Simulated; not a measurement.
# C₄H₉FO: a spread of methods and bases, part 2 of 2

Gaussian basis; the settings change from run to run. The steps go on from the part before.

### Step 7. PBEsol/STO-3G

This run has D3(BJ) with three-body dispersion, high accuracy.

Contents of in.yaml:

```yaml
crystal:
  periodic: [false, false, false]
  atoms:
    - {symbol: C, position_ang: [-1.302775, -0.531130, 1.973865]}
    - {symbol: C, position_ang: [-1.138309, -0.282671, 0.497162]}
    - {symbol: O, position_ang: [0.214602, 0.002566, 0.232177]}
    - {symbol: C, position_ang: [0.464107, 0.247207, -1.122283]}
    - {symbol: C, position_ang: [1.939181, 0.536049, -1.262114]}
    - {symbol: F, position_ang: [2.227218, 0.780717, -2.590491]}
    - {symbol: H, position_ang: [-2.345991, -0.755102, 2.206160]}
    - {symbol: H, position_ang: [-1.002077, 0.347628, 2.547404]}
    - {symbol: H, position_ang: [-0.688912, -1.375752, 2.292273]}
    - {symbol: H, position_ang: [-1.452737, -1.163634, -0.083020]}
    - {symbol: H, position_ang: [-1.766380, 0.560788, 0.172102]}
    - {symbol: H, position_ang: [0.196268, -0.622772, -1.740465]}
    - {symbol: H, position_ang: [-0.118638, 1.106740, -1.486090]}
    - {symbol: H, position_ang: [2.218419, 1.417113, -0.678149]}
    - {symbol: H, position_ang: [2.534122, -0.318649, -0.929231]}
basis:
  gaussian: {orbitals: STO-3G}
hamiltonian: {xc: {name: PBEsol}, dispersion: d3bjatm}
accuracy: high
output: {forces: true}
```

On the command line:

```sh
$ dft run in.yaml --threads 4 --pin off --events-out ev --progress --plain --max-ram 11315MiB
```

Output:

```text
Functional definition: PBEsol
  name "PBEsol"
  cite "Perdew et al., Phys. Rev. Lett. 100, 136406 (2008) doi:10.1103/PhysRevLett.100.136406"
  cite "Perdew, Burke & Ernzerhof, Phys. Rev. Lett. 77, 3865 (1996) doi:10.1103/PhysRevLett.77.3865"
  parent pbesol
  exchange = pbesol_x
  correlation = pbesol_c
827 factors; integrals over basis functions are off by at most 1.0e-8 eV
mean field evaluation 1: about -8894.2168 eV, gradient 1.4e1 eV
mean field evaluation 2: about -8893.9275 eV, gradient 1.8e1 eV
mean field evaluation 4: about -8894.7473 eV, gradient 4.7e-1 eV
mean field evaluation 8: about -8894.5886 eV, gradient 1.0e-2 eV
mean field evaluation 16: about -8894.5886 eV, gradient 9.5e-7 eV
mean field -8894.58860615 eV, -326.8701023073 hartree, gradient 5.4e-8 eV, S^2 0.000000; 0 other end points of the search recorded, 0 dependent functions left out
the calculation of the forces begins
reference -8894.58860898 eV, -326.8701024113 hartree; 25, 25 occupied and 14, 14 virtual orbitals, 827 factors
Total energy: -8894.68181242 eV, -326.8735275745 hartree
Atom 0 at    -1.302775    -0.531130     1.973865 Å, force    -0.111093    -0.148577     0.866368 eV/Å
Atom 1 at    -1.138309    -0.282671     0.497162 Å, force    -0.872443    -0.000090    -1.078225 eV/Å
Atom 2 at     0.214602     0.002566     0.232177 Å, force     2.393125     0.016144     2.848241 eV/Å
Atom 3 at     0.464107     0.247207    -1.122283 Å, force    -1.505998    -0.195499    -0.521069 eV/Å
Atom 4 at     1.939181     0.536049    -1.262114 Å, force     1.033417     0.324710    -0.936586 eV/Å
Atom 5 at     2.227218     0.780717    -2.590491 Å, force     0.405997     0.316112    -1.674646 eV/Å
Atom 6 at    -2.345991    -0.755102     2.206160 Å, force    -0.475347    -0.100524     0.096193 eV/Å
Atom 7 at    -1.002077     0.347628     2.547404 Å, force     0.142846     0.405757     0.273972 eV/Å
Atom 8 at    -0.688912    -1.375752     2.292273 Å, force     0.287545    -0.390836     0.156032 eV/Å
Atom 9 at    -1.452737    -1.163634    -0.083020 Å, force    -0.554699    -0.721008    -0.385712 eV/Å
Atom 10 at    -1.766380     0.560788     0.172102 Å, force    -0.788363     0.563132    -0.195859 eV/Å
Atom 11 at     0.196268    -0.622772    -1.740465 Å, force    -0.211216    -0.610160    -0.755422 eV/Å
Atom 12 at    -0.118638     1.106740    -1.486090 Å, force    -0.446396     0.684212    -0.565270 eV/Å
Atom 13 at     2.218419     1.417113    -0.678149 Å, force     0.195013     0.786230     1.060473 eV/Å
Atom 14 at     2.534122    -0.318649    -0.929231 Å, force     0.507612    -0.929601     0.811509 eV/Å
Dipole moment:    -0.203781    -0.044456     0.052102 e Å
```

It took 1.5 s on 4 threads of Arm Neoverse V2, shared host.

Largest force 3.720 eV/Å, dipole 1.03 D.

### Step 8. B2PLYP/STO-3G

This run has atoms shaken by 0.15 Å, high accuracy.

Contents of in.yaml:

```yaml
crystal:
  periodic: [false, false, false]
  atoms:
    - {symbol: C, position_ang: [-1.336810, -0.518164, 1.801434]}
    - {symbol: C, position_ang: [-1.204638, -0.201044, 0.592866]}
    - {symbol: O, position_ang: [0.209424, -0.169895, 0.143381]}
    - {symbol: C, position_ang: [0.417988, 0.535351, -1.404029]}
    - {symbol: C, position_ang: [2.121494, 0.546850, -1.493010]}
    - {symbol: F, position_ang: [2.167185, 0.733044, -2.544047]}
    - {symbol: H, position_ang: [-2.425780, -0.778494, 2.322730]}
    - {symbol: H, position_ang: [-1.021422, 0.288372, 2.494397]}
    - {symbol: H, position_ang: [-0.704607, -1.461964, 2.591395]}
    - {symbol: H, position_ang: [-1.570929, -1.128104, -0.051830]}
    - {symbol: H, position_ang: [-1.685687, 0.681978, -0.071347]}
    - {symbol: H, position_ang: [0.099210, -0.735485, -1.832459]}
    - {symbol: H, position_ang: [-0.075189, 1.268375, -1.582039]}
    - {symbol: H, position_ang: [2.369903, 1.601314, -0.651304]}
    - {symbol: H, position_ang: [2.486357, -0.280742, -0.938288]}
basis:
  gaussian: {orbitals: STO-3G}
hamiltonian: {xc: {name: B2PLYP}}
accuracy: high
output: {forces: true}
```

Launched as before.

Output, cut to the lines that bear on the results:

```text
Functional definition: B2PLYP
  name "B2PLYP"
  cite "Grimme, J. Chem. Phys. 124, 034108 (2006) doi:10.1063/1.2148954"
  cite "Becke, Phys. Rev. A 38, 3098 (1988) doi:10.1103/PhysRevA.38.3098"
  cite "Lee, Yang & Parr, Phys. Rev. B 37, 785 (1988) doi:10.1103/PhysRevB.37.785"
[...]
822 factors; integrals over basis functions are off by at most 1.3e-8 eV
[...]
mean field -8907.32893806 eV, -327.3383008691 hartree, gradient 6.2e-8 eV, S^2 0.000000; 0 other end points of the search recorded, 0 dependent functions left out
6 core orbitals not correlated: weight in the atoms' cores, before any rotation towards them, 1.000 or more for the frozen orbitals, at most 0.000 for the correlated occupied ones
reference -8907.32896342 eV, -327.3383018013 hartree; 19, 19 occupied and 14, 14 virtual orbitals, 822 factors
second order -11.18965266 eV of doubles, -0.00000000 eV of singles
[...]
Atom 5 at     2.167185     0.733044    -2.544047 Å, force     6.774801     6.004474   -38.371590 eV/Å
Atom 6 at    -2.425780    -0.778494     2.322730 Å, force     2.687131     0.915791    -2.682101 eV/Å
Atom 7 at    -1.021422     0.288372     2.494397 Å, force    -0.115908     0.485967    -0.148571 eV/Å
Atom 8 at    -0.704607    -1.461964     2.591395 Å, force    -1.688215     2.864035    -4.739837 eV/Å
Atom 9 at    -1.570929    -1.128104    -0.051830 Å, force    -0.255959     1.547582     0.784218 eV/Å
Atom 10 at    -1.685687     0.681978    -0.071347 Å, force     0.112308    -1.431305     3.218569 eV/Å
Atom 11 at     0.099210    -0.735485    -1.832459 Å, force     0.779031     5.927573    -0.141201 eV/Å
Atom 12 at    -0.075189     1.268375    -1.582039 Å, force    -7.965839    11.664190    -3.229641 eV/Å
Atom 13 at     2.369903     1.601314    -0.651304 Å, force    -0.054516    -3.337711    -2.943870 eV/Å
Atom 14 at     2.486357    -0.280742    -0.938288 Å, force     1.364739    -2.555275     0.589018 eV/Å
Dipole moment:    -0.003075     0.032790    -0.148482 e Å
```

Run time: 4.2 s. Hardware: 4 threads of Arm Neoverse V2, shared host.

Largest force 39.425 eV/Å, dipole 0.73 D.

### Step 9. B97/6-31G*

This run has charge +1, multiplicity 2.

Contents of in.yaml:

```yaml
crystal:
  periodic: [false, false, false]
  atoms:
    - {symbol: C, position_ang: [-1.302775, -0.531130, 1.973865]}
    - {symbol: C, position_ang: [-1.138309, -0.282671, 0.497162]}
    - {symbol: O, position_ang: [0.214602, 0.002566, 0.232177]}
    - {symbol: C, position_ang: [0.464107, 0.247207, -1.122283]}
    - {symbol: C, position_ang: [1.939181, 0.536049, -1.262114]}
    - {symbol: F, position_ang: [2.227218, 0.780717, -2.590491]}
    - {symbol: H, position_ang: [-2.345991, -0.755102, 2.206160]}
    - {symbol: H, position_ang: [-1.002077, 0.347628, 2.547404]}
    - {symbol: H, position_ang: [-0.688912, -1.375752, 2.292273]}
    - {symbol: H, position_ang: [-1.452737, -1.163634, -0.083020]}
    - {symbol: H, position_ang: [-1.766380, 0.560788, 0.172102]}
    - {symbol: H, position_ang: [0.196268, -0.622772, -1.740465]}
    - {symbol: H, position_ang: [-0.118638, 1.106740, -1.486090]}
    - {symbol: H, position_ang: [2.218419, 1.417113, -0.678149]}
    - {symbol: H, position_ang: [2.534122, -0.318649, -0.929231]}
basis:
  gaussian: {orbitals: "6-31G*"}
total_charge: 1
magnetization: {spin_polarized: true, initial_magnetization: 1}
hamiltonian: {xc: {name: B97}}
```

Same command.

Output, cut to the lines that bear on the results:

```text
Functional definition: B97
  name "B97"
  cite "Becke, J. Chem. Phys. 107, 8554 (1997) doi:10.1063/1.475007"
[...]
      + integral(e_c_pw_opposite_spin*poly(b97_u_opposite, cos0, cos1, cos2))
1121 factors; integrals over basis functions are off by at most 1.2e-3 eV
[...]
mean field -9045.42102953 eV, -332.4130916288 hartree, gradient 1.9e-5 eV, S^2 0.753549; 6 other end points of the search recorded, 0 dependent functions left out
reference -9045.42104724 eV, -332.4130922796 hartree; 25, 24 occupied and 83, 84 virtual orbitals, 1121 factors
Total energy: -9045.42104724 eV, -332.4130922796 hartree
```

Wall time 8.5 s (4 threads of Arm Neoverse V2, shared host).

⟨S²⟩ 0.754.

### Step 10. RPA/aug-cc-pVDZ

Options: unrestricted orbitals, coordinates scaled by 1.05, high accuracy.

Contents of in.yaml:

```yaml
crystal:
  periodic: [false, false, false]
  atoms:
    - {symbol: C, position_ang: [-1.367914, -0.557686, 2.072558]}
    - {symbol: C, position_ang: [-1.195224, -0.296805, 0.522020]}
    - {symbol: O, position_ang: [0.225332, 0.002695, 0.243786]}
    - {symbol: C, position_ang: [0.487313, 0.259568, -1.178397]}
    - {symbol: C, position_ang: [2.036140, 0.562851, -1.325220]}
    - {symbol: F, position_ang: [2.338579, 0.819753, -2.720016]}
    - {symbol: H, position_ang: [-2.463290, -0.792857, 2.316468]}
    - {symbol: H, position_ang: [-1.052181, 0.365010, 2.674774]}
    - {symbol: H, position_ang: [-0.723357, -1.444540, 2.406886]}
    - {symbol: H, position_ang: [-1.525373, -1.221816, -0.087171]}
    - {symbol: H, position_ang: [-1.854699, 0.588828, 0.180707]}
    - {symbol: H, position_ang: [0.206082, -0.653910, -1.827488]}
    - {symbol: H, position_ang: [-0.124570, 1.162077, -1.560394]}
    - {symbol: H, position_ang: [2.329340, 1.487968, -0.712056]}
    - {symbol: H, position_ang: [2.660829, -0.334581, -0.975692]}
basis:
  gaussian: {orbitals: aug-cc-pVDZ}
magnetization: {spin_polarized: true, initial_magnetization: 0}
hamiltonian: {xc: {name: HF}}
correlation: {method: rpa}
accuracy: high
```

Launched as before.

Output:

```text
Functional definition: HF
  name "HF"
  cite "Fock, Z. Phys. 61, 126 (1930) doi:10.1007/BF01340294"
  parent pbe
  exchange = exact_x
  correlation = 0
4437 factors; integrals over basis functions are off by at most 3.4e-9 eV
mean field evaluation 1: about -9003.1313 eV, gradient 2.7e1 eV
mean field evaluation 2: about -9003.1972 eV, gradient 2.7e1 eV
mean field evaluation 4: about -9006.9585 eV, gradient 3.7e0 eV
mean field evaluation 8: about -9007.0321 eV, gradient 2.3e-4 eV
mean field -9007.03207640 eV, -331.0023236221 hartree, gradient 2.2e-8 eV, S^2 0.000000; 0 other end points of the search recorded, 0 dependent functions left out
6 core orbitals not correlated: weight in the atoms' cores, before any rotation towards them, 1.000 or more for the frozen orbitals, at most 0.000 for the correlated occupied ones
reference -9007.03207640 eV, -331.0023236221 hartree; 19, 19 occupied and 194, 194 virtual orbitals, 4437 factors
Total energy: -9038.57402685 eV, -332.1614689210 hartree
```

It took 21 s on 4 threads of Arm Neoverse V2, shared host; peak memory 1.9 GiB.

⟨S²⟩ 0.000.

### Step 11. The runs in one table

```tsv
level	charge	multiplicity	geometry	functions	energy (eV)	time
wPBEh/6-31G	0	1	scaled	72	-9045.985	0.65 s
wB97/6-31G*	0	1	scaled	108	-9042.582	2.1 s
B97/def2-mTZVP	0	1	relaxed	146	-9058.434	3 s
revPBE/6-31G	0	1	relaxed	72	-9053.539	2.5 s
r2SCAN0/def2-SVPD	0	1	relaxed, point charge	198	-9046.669	3.7 s
PBEsol/STO-3G	0	1	relaxed	39	-8894.682	1.5 s
B2PLYP/STO-3G	0	1	shaken	39	-8910.350	4.2 s
B97/6-31G*	1	2	relaxed	108	-9045.421	8.5 s
RPA/aug-cc-pVDZ	0	1	scaled	219	-9038.574	21 s
```

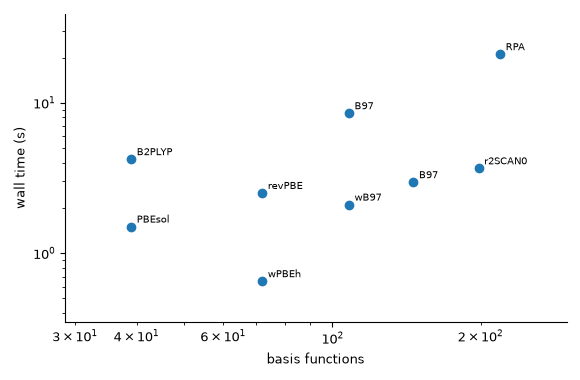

Wall time against the number of basis functions (shared host).

### Step 12. Results

The summary covers parts 1 to 2.

| quantity | value |
| --- | --- |
| runs | 9 |
| quickest | wPBEh/6-31G, 0.65 s |
| slowest | RPA/aug-cc-pVDZ, 21 s |
| spread of total energies, same state and geometry | 163.8 eV |
| dipole, same state and geometry | 1.03 to 1.91 D |

**Reading.** Run time spans a factor of 32, from wPBEh/6-31G to RPA/aug-cc-pVDZ. The jobs differ in tasks and options as well as level. The totals spread over 164 eV; they can't be compared across methods or bases. At the PBE0-D4/def2-TZVP geometry and in the same state, the sound runs without point charges leave forces up to 3.72 eV/Å (PBEsol/STO-3G), against 39.4 eV/Å where the atoms were moved.
